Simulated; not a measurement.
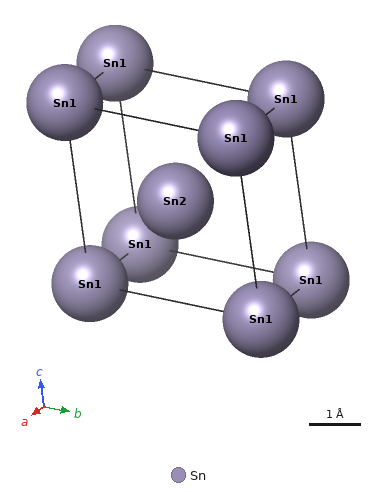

*The structure (spheres-only view of the reduced cell, seen slightly off an axis; atoms are numbered from 1 in the order of the input).*

## Sn: field-gradient calculation

Sn (2 atoms in the cell), computed with DFT, LDA, PAW with the program's default frozen-core files, scalar-relativistic, no spin polarisation.

The structure derives from an entry of the Crystallography Open Database. It belongs to a series of runs on one base structure; here: equal xy, yz and zx shear strains of -1 %, PAW files. Figures and captions count atoms from 1; the log counts them from 0 in places.

The input
```yaml
crystal:
  lattice:
    - [-2.9383825, 2.922476, 1.59065]
    - [2.922476, -2.9383825, 1.59065]
    - [2.909224, 2.909224, -1.6198085]
  atoms:
    - { symbol: Sn, position: [0.0, 0.0, 0.0] }
    - { symbol: Sn, position: [0.75, 0.25, 0.5] }
kpoints:
  mp_grid: { grid: [15, 15, 10] }
scf:
  occupations: { method: fermi_dirac, width: 0.05 }
hamiltonian:
  xc: lda
  pseudopotentials: { kind: paw }
output:
  forces: true
  stress: true
  eigenvalues: true
  efg: { contact_densities: true }
  write_density: true
  write_potential: true
  elf: true
  volumetric_format: npy
```

Run on 1 thread of AMD EPYC (Zen 5), 176 GiB of memory available, shared host.

Launched with:
```bash
dft run input.yaml --threads 1 --pin off --max-ram 3072MiB --backend cpu --events-out ev --progress --plain --runs-dir out
```

Output
```
Sn: output.efg is read without spin–orbit coupling, which moves field gradients at and beside such atoms by some per cent and up to a factor of two; PAW files take it under magnetization.noncollinear and magnetization.spin_orbit
Engine: dft, x86_64-unknown-linux-gnu
Pseudopotentials: kind: paw
Pseudopotential: Sn, paw, valence charge 14, recommended cutoff 420 eV (normal), Sn.paw
Functional definition: SPW92
  exchange = slater_x
  correlation = pw_c
Crystal: 2 atoms, lattice volume = 54.092 Å³
Basis set: ecut = 420 eV, 1077 PW (Γ)
Bands: 18, of which v1, the nominal top of the filled ones, is band 14 counted from 1 (13 counted from 0)
Symmetry: 4 space group operations
Space group: C2/c (ITA 15), of the structure as read, at distance tolerance 3.8e-5 Å
k-points: 608 of 2250
Non-local potential: Sn, projectors of the file, l = 0: 2, l = 1: 2, l = 2: 2, l = 3: 2
PAW form: soft (Blöchl's): semilocal exchange-correlation on the pseudo side does not see the compensation charge
PAW frozen core: Sn, regenerated for the run's functional, and the local potential with it (the file was generated under x = pbe(κ = 0.804, μ = 0.2195149727645171), c = pbe(β = 0.06672455060314922))
PAW one-centre angular grid: Sn, 590 points (default); XC on 64 Gauss nodes
Initial density: superposition of atomic densities (neutral atoms: chi_scale 0, normalization atom), corrected by the library's trained network
Initial wavefunctions: pseudopotential atomic-orbital guess
Functional: x = slater, c = lda
SCF iter   1: F=—  HF=-11759.065049 eV  |F-HF|=—  |Δ(HF+E_count)|=         —  Δρ=6.55e-3  dr2=1.04e-2  ethr=1.77e-3  ⟨swp⟩=6.0  Hψ=56091  notcnv=0
preconditioner: auto → Kerker (q_TF=auto, 2.445 Å⁻¹)  [metal: Δε(μ)=0.002 eV  Ē_g=20.120 eV  σ=0.050 eV  W_gap=0.01  n_scr=16 (ndim 8)  ℏωp=26.7 eV  f_vac=0.000  D(μ)=1.03/eV (n_scr^D=4)]
SCF iter   2: F=—  HF=-11759.058980 eV  |F-HF|=—  |Δ(HF+E_count)|=   6.07e-3  Δρ=3.54e-3  dr2=3.17e-3  ethr=3.72e-5  ⟨swp⟩=2.1  Hψ=19248  notcnv=0  defer=3
SCF iter   3: F=—  HF=-11759.057885 eV  |F-HF|=—  |Δ(HF+E_count)|=   1.10e-3  Δρ=5.12e-4  dr2=1.97e-4  ethr=1.13e-5  ⟨swp⟩=2.0  Hψ=17020  notcnv=0  defer=3
SCF iter   4: F=—  HF=-11759.057852 eV  |F-HF|=—  |Δ(HF+E_count)|=   3.26e-5  Δρ=5.30e-4  dr2=7.39e-5  ethr=7.04e-7  ⟨swp⟩=2.0  Hψ=19480  notcnv=0  defer=3
SCF iter   5: F=—  HF=-11759.057794 eV  |F-HF|=—  |Δ(HF+E_count)|=   5.86e-5  Δρ=7.88e-5  dr2=2.84e-6  ethr=2.64e-7  ⟨swp⟩=2.1  Hψ=18020  notcnv=0  defer=3
SCF iter   6: F=—  HF=-11759.057794 eV  |F-HF|=—  |Δ(HF+E_count)|=   5.23e-9  Δρ=3.88e-5  dr2=1.11e-6  ethr=1.02e-8  ⟨swp⟩=2.0  Hψ=18734  notcnv=0  defer=3
SCF iter   7: F=-11759.057793 eV  HF=-11759.057793 eV  |F-HF|=9.19e-8  |Δ(HF+E_count)|=   4.95e-7  Δρ=1.24e-5  dr2=9.00e-8  ethr=3.57e-10  ⟨swp⟩=7.3  Hψ=71615  notcnv=0
SCF 1 converged in 7 iterations: F = -11759.057793 eV  dr2 = 9.00e-8
  greatest PAW one-centre occupation: 0.992 electrons in one spin orbital (limit 2), on the Sn atom at site 1 (counted from 0), in its partial waves of l = 2
SCF converged after 7 iterations
Free energy (F): -11759.057793 eV
Harris-Foulkes:  -11759.057793 eV  (|F-HF|=9.19e-8)
Internal energy: -11759.049396 eV  (E = F + TS)
E sigma→0 (E₀):  -11759.053595 eV
Entropy (-TS):   -0.008397 eV (-4.198 meV/atom)
Fermi energy:    10.430794 eV
--- Per-component energies (eV) ---
  E_band       = -170.243444
  E_kinetic    = 375.993197
  E_local      = -1706.343924  (includes V_loc(G=0)·N_el)
  E_nonlocal   = -56.132131
  E_hartree    = 1061.602373
  E_xc         = -758.547668
  E_vxc        = -197.814556  (∫ρ·V_xc dr)
  E_paw        = -7989.005221  (= ΣΔE_a)
  E_vpaw       = -709.131662  (= ΣTr[D̂ρ^β])
  E_aug_tail   = -0.000001  (compensation charges beyond the density's cutoff)
  E_ewald      = -2687.465818
  E_core_change = 0.849796  (= ΣΔE_core)
  E_smearing   = -0.008397  (= −TS)
  E_closure    = -0.000000  (closes the sum)
  Σ components = -11759.057793   (vs F -11759.057793, Δ=0.00e0)
--- Forces (eV/Å), atoms counted from 1 ---
  atom   1  Sn     0.02360645    -0.02360645     0.00000000
  atom   2  Sn    -0.02360645     0.02360645    -0.00000000
  max |Σ_I F_I| component: 0.00e0 eV/Å
--- Stress (GPa, compression-positive) ---
       -1.362964       0.151362       0.318350
        0.151362      -1.362964       0.318350
        0.318350       0.318350      -2.538135
  P = ⅓ Tr σ = -1.7547 GPa (-17.547 kbar)
--- PAW observables at the nuclei: V_zz in 10²¹ V/m², potentials from the cell's mean, atoms counted from 1 ---
  atom   1  Sn V_zz =    +4.617252   η = 0.0337   by run symmetry: allowed
            electrostatic potential = -8174.262602 V   contact ρ = 1231487.749775 e/Å³
  atom   2  Sn V_zz =    +4.617252   η = 0.0337   by run symmetry: allowed
            electrostatic potential = -8174.262602 V   contact ρ = 1231487.749775 e/Å³
--- Band table (eV; the first three rows and the last of 608) ---
  k-point 0: bands = ["-11.1029", "-11.0135", "-10.9727", "-10.9577", "-10.8061", "-10.8056", "-10.7951", "-10.7943", "-10.7049", "-10.5947", "-0.7457", "6.6938", "8.4025", "8.5477", "13.5341", "16.6099", "16.6506", "17.2019"]
  k-point 1: bands = ["-11.0944", "-11.0151", "-10.9662", "-10.9623", "-10.8103", "-10.8011", "-10.7918", "-10.7917", "-10.7100", "-10.6035", "-0.6546", "6.0160", "8.5112", "9.0361", "13.9728", "15.8553", "16.1125", "17.1628"]
  k-point 2: bands = ["-11.0697", "-11.0187", "-10.9769", "-10.9444", "-10.8233", "-10.7904", "-10.7863", "-10.7819", "-10.7245", "-10.6275", "-0.3815", "4.8223", "8.8351", "9.7532", "14.5814", "15.0650", "15.1958", "16.8855"]
  k-point 607: bands = ["-11.0273", "-11.0273", "-10.8343", "-10.8343", "-10.8171", "-10.8171", "-10.8000", "-10.8000", "-10.7892", "-10.7892", "2.7932", "2.7932", "5.7033", "5.7033", "15.4564", "15.4564", "19.6563", "19.6563"]
```

File rho_z.tsv
```
# z_ang	rho[e/angstrom^3]
# format = dft-planar-average/11
# lattice	-2.938382500	2.922476000	1.590650000
# lattice	2.922476000	-2.938382500	1.590650000
# lattice	2.909224000	2.909224000	-1.619808500
# sites	2
# site	50	0.000000000	0.000000000	0.000000000
# site	50	-0.018555875	2.911873375	0.780745750
0.000000	1.008184e0
0.147388	9.390875e-1
0.294776	7.662908e-1
0.442165	5.648309e-1
0.589553	3.970481e-1
0.736941	2.860107e-1
0.884329	2.252112e-1
1.031717	1.997100e-1
1.179105	1.997100e-1
1.326494	2.252112e-1
1.473882	2.860107e-1
1.621270	3.970481e-1
1.768658	5.648309e-1
1.916046	7.662908e-1
2.063435	9.390875e-1
2.210823	1.008184e0
2.358211	9.390875e-1
2.505599	7.662908e-1
2.652987	5.648309e-1
2.800375	3.970481e-1
2.947764	2.860107e-1
3.095152	2.252112e-1
3.242540	1.997100e-1
3.389928	1.997100e-1
3.537316	2.252112e-1
3.684705	2.860107e-1
3.832093	3.970481e-1
3.979481	5.648309e-1
4.126869	7.662908e-1
4.274257	9.390875e-1
```

File v_z.tsv
```
# z_ang	v_es[eV]	v_tot[eV]
# format = dft-planar-average/11
# xc	lda
# density_cutoff_ev	1680
# datasets	Sn=:simpson_from_first_knot:soft:shift=-1220914
# lattice	-2.938382500	2.922476000	1.590650000
# lattice	2.922476000	-2.938382500	1.590650000
# lattice	2.909224000	2.909224000	-1.619808500
# sites	2
# site	50	0.000000000	0.000000000	0.000000000
# site	50	-0.018555875	2.911873375	0.780745750
0.000000	9.695350e0	-2.540858e0
0.147388	9.430035e0	-2.653756e0
0.294776	8.766391e0	-2.899836e0
0.442165	8.039033e0	-3.048611e0
0.589553	7.621758e0	-2.858519e0
0.736941	7.737743e0	-2.225270e0
0.884329	8.307932e0	-1.303458e0
1.031717	8.888614e0	-5.553106e-1
1.179105	8.888614e0	-5.553106e-1
1.326494	8.307932e0	-1.303458e0
1.473882	7.737743e0	-2.225270e0
1.621270	7.621758e0	-2.858519e0
1.768658	8.039033e0	-3.048611e0
1.916046	8.766391e0	-2.899836e0
2.063435	9.430035e0	-2.653756e0
2.210823	9.695350e0	-2.540858e0
2.358211	9.430035e0	-2.653756e0
2.505599	8.766391e0	-2.899836e0
2.652987	8.039033e0	-3.048611e0
2.800375	7.621758e0	-2.858519e0
2.947764	7.737743e0	-2.225270e0
3.095152	8.307932e0	-1.303458e0
3.242540	8.888614e0	-5.553106e-1
3.389928	8.888614e0	-5.553106e-1
3.537316	8.307932e0	-1.303458e0
3.684705	7.737743e0	-2.225270e0
3.832093	7.621758e0	-2.858519e0
3.979481	8.039033e0	-3.048611e0
4.126869	8.766391e0	-2.899836e0
4.274257	9.430035e0	-2.653756e0
```

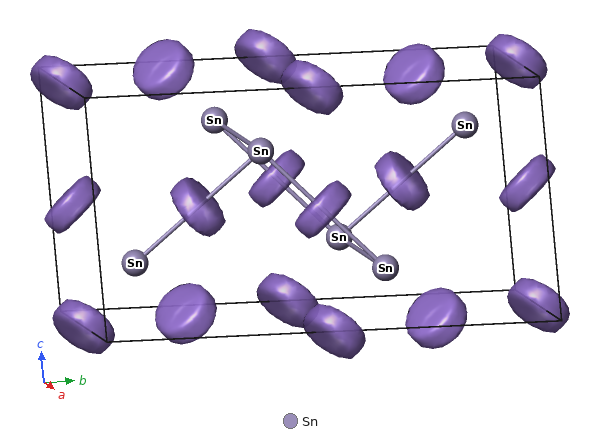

*Isosurface of the ELF at 0.45 (purple), seen slightly off an axis. Only the valence region is drawn (cores and ρ < 0.01 e/Å³ removed). Sticks mark near contacts. The outline is the cell set on symmetry axes.*

Along the contacts the grid gives the following. Sn–Sn (3.01 Å): the ELF is about 0.55 at the midpoint, as expected for metallic bonding. The fields are those of the smooth PAW valence density.

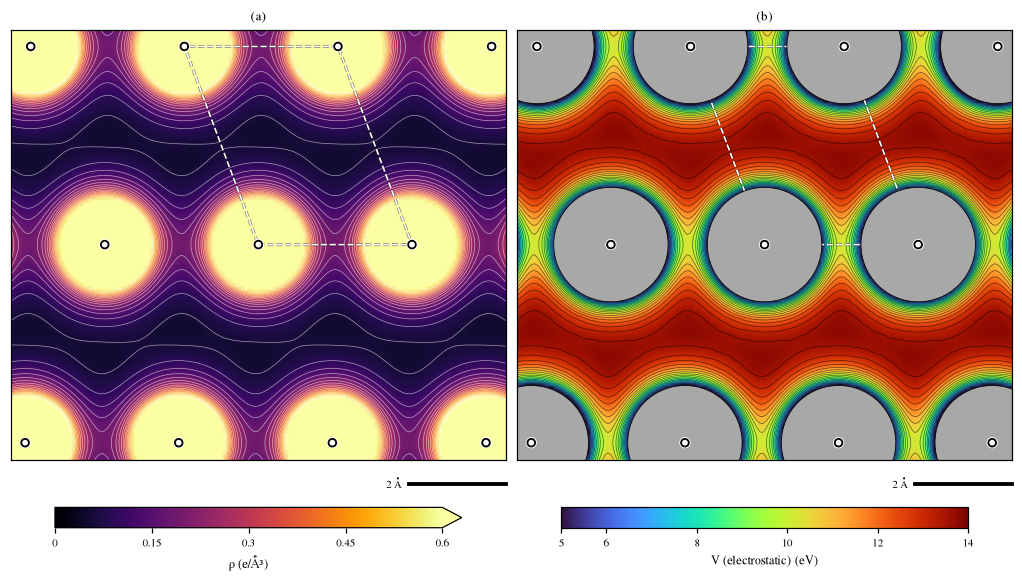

*(a) valence pseudo-density; (b) electrostatic potential (local pseudopotential plus Hartree) felt by an electron on the (010) plane of the conventional cell. Circles mark the nuclei in the plane (Sn). Grey discs, where drawn, cover atomic cores.*

Sn–Sn (3.18 Å): ρ at the midpoint is about 0.19 e/Å³. Away from the nuclei the density in this plane falls to 0.05 e/Å³ at its lowest. Outside the cores the potential energy rises away from the atoms and is highest about 2.2 Å from the nearest atoms; outside the discs it spans about 9 eV, and its zero is arbitrary.

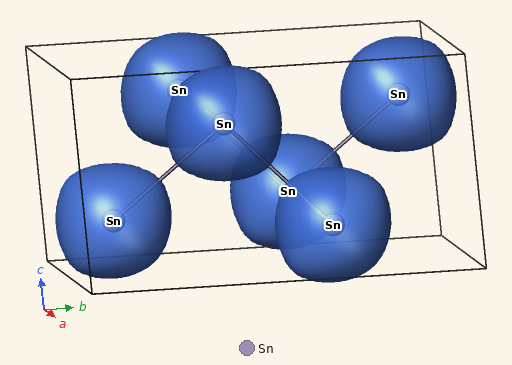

*Isosurface of the valence pseudo-density at 0.3 e/Å³ (blue), seen slightly off an axis. Sticks mark near contacts. The outline is the cell set on symmetry axes.*

At this value the density breaks into separate islands; it holds about 80 % of the electrons treated as valence (semicore included). It is pinched off along the Sn–Sn (3.01 Å) and Sn–Sn (3.18 Å) contacts. On the grid the lowest density along these lines, outside the cores, is 0.25 e/Å³ (Sn–Sn, 3.01 Å) and 0.19 e/Å³ (Sn–Sn, 3.18 Å).

Summary

```csv
quantity,value
outcome,converged
space group (tolerance 0.01 Å),C2/c (15)
electrons treated,28
free energy,−11759.0578 eV
Fermi energy,10.431 eV
pressure,−1.75 GPa
field gradient V_zz (10²¹ V/m²),"Sn 4.62, Sn 4.62"
largest force (length of the vector),0.033 eV/Å
wall time,18 s
peak memory,0.72 GiB
```

Notes

Warnings of the run: the field gradients leave out spin–orbit coupling.
